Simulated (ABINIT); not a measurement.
# Phonon calculation, with input and output: LuSb (part 1 of 2)

The run: phonon calculation of LuSb (2 atoms in the cell). Method and program: Kohn-Sham DFT of a periodic cell, LDA, JTH PAW LDA v2.0 sp, no spin polarisation (ABINIT 10.8.3).

The structure derives from a Materials Project entry.

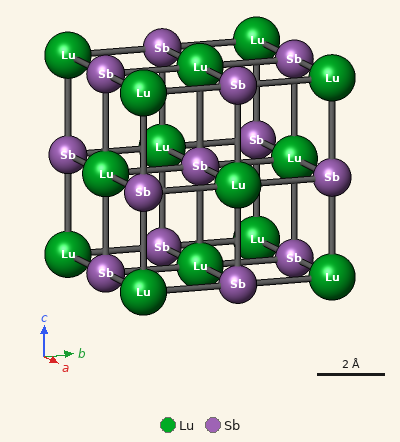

**Figure 1.** The structure as given in the input (ball-and-stick view of the cell 4 times as large as that of the calculation, set on its symmetry axes, seen slightly off an axis). An atom can appear more than once, as a periodic image.

The input
```
# Datasets
ndtset 2

# Pseudopotentials
pp_dirpath "./"
pseudos "Lu.LDA_PW-JTH.xml, Sb.LDA_PW-JTH_sp.xml"

# Structure
acell 8.122539706 8.122539706 8.122539706
rprim
     0.0000000000     0.7071067812     0.7071067812
     0.7071067812     0.0000000000     0.7071067812
     0.7071067812     0.7071067812     0.0000000000
ntypat 2
znucl 71 51
natom 2
typat 1 2
xred
            0.0            0.0            0.0
            1/2            1/2            1/2

# Plane-wave basis
ecut 17.0
pawecutdg 34.0

# k points
ngkpt 4 4 4
nshiftk 4
shiftk
     0.5000000000     0.5000000000     0.5000000000
     0.5000000000     0.0000000000     0.0000000000
     0.0000000000     0.5000000000     0.0000000000
     0.0000000000     0.0000000000     0.5000000000

# Exchange and correlation
ixc 7

# Bands and occupations
nband 23
occopt 3
tsmear 0.00183747

# SCF cycle
nstep 80

# Output
prteig 0
prtebands 0
prtwf 0
prtden 0
prtpot 0

# Dataset 1: ground state
kptopt1 1
tolvrs1 1.0e-11
prtwf1 1
tolwfr1 1.0e-14
nbdbuf1 4
nline1 6

# Dataset 2: response at q = 0 to atomic displacements
rfphon2 1
rfatpol2 1 2
rfdir2 1 1 1
getwfk2 1
kptopt2 2
nqpt2 1
qpt2 0.0 0.0 0.0
tolvrs2 1.0e-8
```

File mrgddb.in
```
merged_DDB
LuSb
2
runo_DS1_DDB
runo_DS2_DDB
```

File anaddb.abi
```
ddb_filepath "merged_DDB"
output_file "anaddb.abo"
outdata_prefix "ana"
asr 2
chneut 0
dipdip 0
dieflag 0
enunit 0
eivec 1
nph1l 1
qph1l 0.0 0.0 0.0 1.0
```

Hardware: 1 thread of AMD EPYC (Zen 3), 192 GiB of memory available, shared host.

Command:
```bash
abinit run.abi > log 2>&1
mrgddb < mrgddb.in > mrgddb.log 2>&1
anaddb anaddb.abi > anaddb.log 2>&1
```

Output
```
.Version 10.8.3 of ABINIT
 DATASET    1 : space group Fm -3 m (#225); Bravais cF (face-center cubic)
================================================================================
 Values of the parameters that define the memory need for DATASET  1.
     intxc =       0    ionmov =       0      iscf =      17    lmnmax =      32
     lnmax =       8     mgfft =      32  mpssoang =       4    mqgrid =    3001
     natom =       2  nloc_mem =       2    nspden =       1   nspinor =       1
    nsppol =       1      nsym =      48    n1xccc =       1    ntypat =       2
    occopt =       3   xclevel =       1
       mpw =        1282          nfft =       32768          nkpt =          10
 PAW method is used; the additional fine FFT grid is defined by:
   mgfftf=        45    nfftf =     91125
================================================================================
================================================================================

 DATASET    2 : space group Fm -3 m (#225); Bravais cF (face-center cubic)
================================================================================
 Values of the parameters that define the memory need for DATASET  2 (RF).
     intxc =       0      iscf =       7    lmnmax =      32     lnmax =       8
     mgfft =      32  mpssoang =       4    mqgrid =    3001     natom =       2
  nloc_mem =       2    nspden =       1   nspinor =       1    nsppol =       1
      nsym =      48    n1xccc =       1    ntypat =       2    occopt =       3
   xclevel =       1
      nfft =       32768          nkpt =         128
================================================================================
================================================================================

--------------------------------------------------------------------------------
------------- Echo of variables that govern the present computation ------------
--------------------------------------------------------------------------------
 -outvars: echo values of preprocessed input variables --------
            acell      8.1225397060E+00  8.1225397060E+00  8.1225397060E+00 Bohr
              amu      1.74967000E+02  1.21753000E+02
             ecut      1.70000000E+01 Hartree
           getwfk1          0
           getwfk2          1
             iscf1         17
             iscf2          7
              ixc           7
           jdtset        1    2
                       outvar_i_n : Printing only first  50 k-points.
           kptopt1          1
           kptopt2          2
         kptrlatt        4   -4    4     -4    4    4     -4   -4    4
          kptrlen      4.59480233E+01
            natom           2
            nband1         23
            nband2         23
           nbdbuf1          4
           nbdbuf2          2
           ndtset           2
            ngfft          32      32      32
          ngfftdg          45      45      45
             nkpt1         10
             nkpt2        128
            nline1          6
            nline2          4
             nqpt1          0
             nqpt2          1
            nstep          80
             nsym          48
           ntypat           2
                       prtocc : prtvol=0, do not print more k-points.
           occopt           3
        optdriver1          0
        optdriver2          1
        pawecutdg      3.40000000E+01 Hartree
           prtden           0
        prtebands           0
           prteig           0
            prtwf1          1
            prtwf2          0
           rfphon1          0
           rfphon2          1
            rprim      0.0000000000E+00  7.0710678120E-01  7.0710678120E-01
                       7.0710678120E-01  0.0000000000E+00  7.0710678120E-01
                       7.0710678120E-01  7.0710678120E-01  0.0000000000E+00
           shiftk      5.00000000E-01  5.00000000E-01  5.00000000E-01
          spgroup         225
           tolvrs1     1.00000000E-11
           tolvrs2     1.00000000E-08
           tolwfr1     1.00000000E-14
           tolwfr2     0.00000000E+00
           tsmear      1.83747000E-03 Hartree
            typat      1  2
           useylm           1
                       outvars : Printing only first  50 k-points.
           xangst      0.0000000000E+00  0.0000000000E+00  0.0000000000E+00
                       3.0393308469E+00  3.0393308469E+00  3.0393308469E+00
            xcart      0.0000000000E+00  0.0000000000E+00  0.0000000000E+00
                       5.7435029067E+00  5.7435029067E+00  5.7435029067E+00
             xred      0.0000000000E+00  0.0000000000E+00  0.0000000000E+00
                       5.0000000000E-01  5.0000000000E-01  5.0000000000E-01
            znucl       71.00000   51.00000

================================================================================

 chkinp: Checking input parameters for consistency, jdtset=   1.

 chkinp: Checking input parameters for consistency, jdtset=   2.

================================================================================
== DATASET  1 ==================================================================

--- !DatasetInfo
iteration_state: {dtset: 1, }
dimensions: {natom: 2, nkpt: 10, mband: 23, nsppol: 1, nspinor: 1, nspden: 1, mpw: 1282, }
cutoff_energies: {ecut:  17.0, pawecutdg:  34.0, }
electrons: {nelect:   3.00000000E+01, charge:   0.00000000E+00, occopt:   3.00000000E+00, tsmear:   1.83747000E-03, }
meta: {optdriver: 0, ionmov: 0, optcell: 0, iscf: 17, paral_kgb: 0, }
...

 Exchange-correlation functional for the present dataset will be:
  LDA: Perdew-Wang 92 LSD fit to Ceperley-Alder data - ixc=7
  J.P.Perdew and Y.Wang, PRB 45, 13244 (1992)

 Real(R)+Recip(G) space primitive vectors, cartesian coordinates (Bohr,Bohr^-1):
 R(1)=  0.0000000  5.7435029  5.7435029  G(1)= -0.0870549  0.0870549  0.0870549
 R(2)=  5.7435029  0.0000000  5.7435029  G(2)=  0.0870549 -0.0870549  0.0870549
 R(3)=  5.7435029  5.7435029  0.0000000  G(3)=  0.0870549  0.0870549 -0.0870549
 Unit cell volume ucvol=  3.7893134E+02 bohr^3
 Angles (23,13,12)=  6.00000000E+01  6.00000000E+01  6.00000000E+01 degrees

 Coarse grid specifications (used for wave-functions):

 getcut: wavevector=  0.0000  0.0000  0.0000  ngfft=  32  32  32
         ecut(hartree)=     17.000   => boxcut(ratio)=   2.12260

 Fine grid specifications (used for densities):

 getcut: wavevector=  0.0000  0.0000  0.0000  ngfft=  45  45  45
         ecut(hartree)=     34.000   => boxcut(ratio)=   2.06375

--- Pseudopotential description ------------------------------------------------
- pspini: atom type   1  psp file is ./Lu.LDA_PW-JTH.xml
 Pseudopotential format is: paw10
 basis_size (lnmax)=  8 (lmn_size= 32), orbitals=   0   0   1   1   2   2   3   3
 Spheres core radius: rc_sph= 2.50723334
 Shapefunction is SIN type: shapef(r)=[sin(pi*r/rshp)/(pi*r/rshp)]**2
 Radius for shape functions =  2.31030136
 Compensation charge density is not taken into account in XC energy/potential

- pspini: atom type   2  psp file is ./Sb.LDA_PW-JTH_sp.xml
 Pseudopotential format is: paw10
 basis_size (lnmax)=  4 (lmn_size=  8), orbitals=   0   0   1   1
 Spheres core radius: rc_sph= 2.30676011
 Shapefunction is SIN type: shapef(r)=[sin(pi*r/rshp)/(pi*r/rshp)]**2
 Radius for shape functions =  2.10122246
 Compensation charge density is not taken into account in XC energy/potential

   7.78913661E+03                                ecore*ucvol(ha*bohr**3)
--------------------------------------------------------------------------------

================================================================================

--- !BeginCycle
iteration_state: {dtset: 1, }
solver: {iscf: 17, nstep: 80, nline: 6, wfoptalg: 10, }
tolerances: {tolwfr: 1.00E-14, tolvrs: 1.00E-11, }
...

     iter   Etot(hartree)      deltaE(h)  residm     nres2
 ETOT  1  -281.85099102573    -2.819E+02 9.244E+00 7.999E+00
 ETOT  2  -283.98625258976    -2.135E+00 6.757E-03 1.207E+00
 ETOT  3  -283.98328389484     2.969E-03 1.302E+00 4.179E+00
 ETOT  4  -283.95973382516     2.355E-02 4.563E-01 4.087E-01
 ETOT  5  -283.95975518656    -2.136E-05 1.720E-04 1.066E-02
 ETOT  6  -283.95985934013    -1.042E-04 3.112E-03 1.040E-02
 ETOT  7  -283.95958560713     2.737E-04 3.462E-04 2.911E-04
 ETOT  8  -283.95958858224    -2.975E-06 6.173E-06 1.487E-05
 ETOT  9  -283.95958995870    -1.376E-06 7.223E-08 5.542E-06
 ETOT 10  -283.95958991682     4.188E-08 5.766E-07 3.721E-06
 ETOT 11  -283.95958989683     1.999E-08 4.274E-08 1.240E-06
 ETOT 12  -283.95958988936     7.472E-09 9.513E-09 2.066E-07
 ETOT 13  -283.95958988901     3.493E-10 7.616E-10 1.491E-07
 ETOT 14  -283.95958988872     2.906E-10 5.177E-10 1.535E-08
 ETOT 15  -283.95958988863     8.237E-11 5.586E-11 4.310E-09
 ETOT 16  -283.95958988860     3.791E-11 2.178E-11 2.927E-10
 ETOT 17  -283.95958988860    -2.501E-12 1.278E-12 3.849E-12
 ETOT 18  -283.95958988860     1.137E-12 3.098E-14 6.104E-12
 ETOT 19  -283.95958988860    -2.046E-12 9.966E-15 7.319E-13

 At SCF step   19  max residual=  9.97E-15 < tolwfr=  1.00E-14 AND nres2   =  7.32E-13 < tolvrs=  1.00E-11 =>converged.

 Cartesian components of stress tensor (hartree/bohr^3)
  sigma(1 1)=  1.50722618E-04  sigma(3 2)=  0.00000000E+00
  sigma(2 2)=  1.50722618E-04  sigma(3 1)=  0.00000000E+00
  sigma(3 3)=  1.50722618E-04  sigma(2 1)=  0.00000000E+00

--- !ResultsGS
iteration_state: {dtset: 1, }
comment   : Summary of ground state results
lattice_vectors:
- [  0.0000000,   5.7435029,   5.7435029, ]
- [  5.7435029,   0.0000000,   5.7435029, ]
- [  5.7435029,   5.7435029,   0.0000000, ]
lattice_lengths: [   8.12254,    8.12254,    8.12254, ]
lattice_angles: [ 60.000,  60.000,  60.000, ] # degrees, (23, 13, 12)
lattice_volume:   3.7893134E+02
convergence: {deltae: -2.046E-12, res2:  7.319E-13, residm:  9.966E-15, diffor: null, }
etotal    :  -2.83959590E+02
entropy   :   0.00000000E+00
fermie    :  -2.52052864E-01
cartesian_stress_tensor: # hartree/bohr^3
- [  1.50722618E-04,   0.00000000E+00,   0.00000000E+00, ]
- [  0.00000000E+00,   1.50722618E-04,   0.00000000E+00, ]
- [  0.00000000E+00,   0.00000000E+00,   1.50722618E-04, ]
pressure_GPa:  -4.4344E+00
xred      :
- [  0.0000E+00,   0.0000E+00,   0.0000E+00, Lu]
- [  5.0000E-01,   5.0000E-01,   5.0000E-01, Sb]
cartesian_forces: # hartree/bohr
- [ -0.00000000E+00,  -0.00000000E+00,  -0.00000000E+00, ]
- [ -0.00000000E+00,  -0.00000000E+00,  -0.00000000E+00, ]
force_length_stats: {min:   0.00000000E+00, max:   0.00000000E+00, mean:   0.00000000E+00, }
...

 Integrated electronic density in atomic spheres:
 ------------------------------------------------
 Atom  Sphere_radius  Integrated_density
    1        2.50723         22.63539186
    2        2.30676          2.46260969

================================================================================

 ----iterations are completed or convergence reached----

 Mean square residual over all n,k,spin=   48.803E-16; max=  99.661E-16
 reduced coordinates (array xred) for    2 atoms
       0.000000000000      0.000000000000      0.000000000000
       0.500000000000      0.500000000000      0.500000000000
 rms dE/dt=  0.0000E+00; max dE/dt=  0.0000E+00; dE/dt below (all hartree)
    1       0.000000000000      0.000000000000      0.000000000000
    2       0.000000000000      0.000000000000      0.000000000000

 cartesian coordinates (angstrom) at end:
    1      0.00000000000000     0.00000000000000     0.00000000000000
    2      3.03933084690767     3.03933084690767     3.03933084690767

 cartesian forces (hartree/bohr) at end:
    1     -0.00000000000000    -0.00000000000000    -0.00000000000000
    2     -0.00000000000000    -0.00000000000000    -0.00000000000000
 frms,max,avg= 0.0000000E+00 0.0000000E+00   0.000E+00  0.000E+00  0.000E+00 h/b

 cartesian forces (eV/Angstrom) at end:
    1     -0.00000000000000    -0.00000000000000    -0.00000000000000
    2     -0.00000000000000    -0.00000000000000    -0.00000000000000
 frms,max,avg= 0.0000000E+00 0.0000000E+00   0.000E+00  0.000E+00  0.000E+00 e/A
 length scales=  8.122539706000  8.122539706000  8.122539706000 bohr
              =  4.298262904154  4.298262904154  4.298262904154 angstroms
 Fermi (or HOMO) energy (hartree) =  -0.25205   Average Vxc (hartree)=  -0.37261
 Eigenvalues (hartree) for nkpt=  10  k points:
 kpt#   1, nband= 23, wtk=  0.09375, kpt= -0.1250 -0.2500  0.0000 (reduced coord)
  -2.33449   -1.25674   -1.25608   -1.25602   -0.61514   -0.45086   -0.45056   -0.45038
  -0.45034   -0.44979   -0.44969   -0.44954   -0.34028   -0.28906   -0.27817   -0.21566
  -0.17182   -0.16254   -0.12282   -0.10406   -0.00533    0.03652    0.06341
      occupation numbers for kpt#   1
   2.00000    2.00000    2.00000    2.00000    2.00000    2.00000    2.00000    2.00000
   2.00000    2.00000    2.00000    2.00000    2.00000    2.00000    2.00000    0.00000
   0.00000    0.00000    0.00000    0.00000    0.00000    0.00000    0.00000
 prteigrs : prtvol=0 or 1, do not print more k-points.
```

Time and hardware: the LDA phonon run behind this took 3.1 min of wall time on one thread of AMD EPYC 7R43 (Zen 3). The machine was shared with other jobs, which can slow a run.
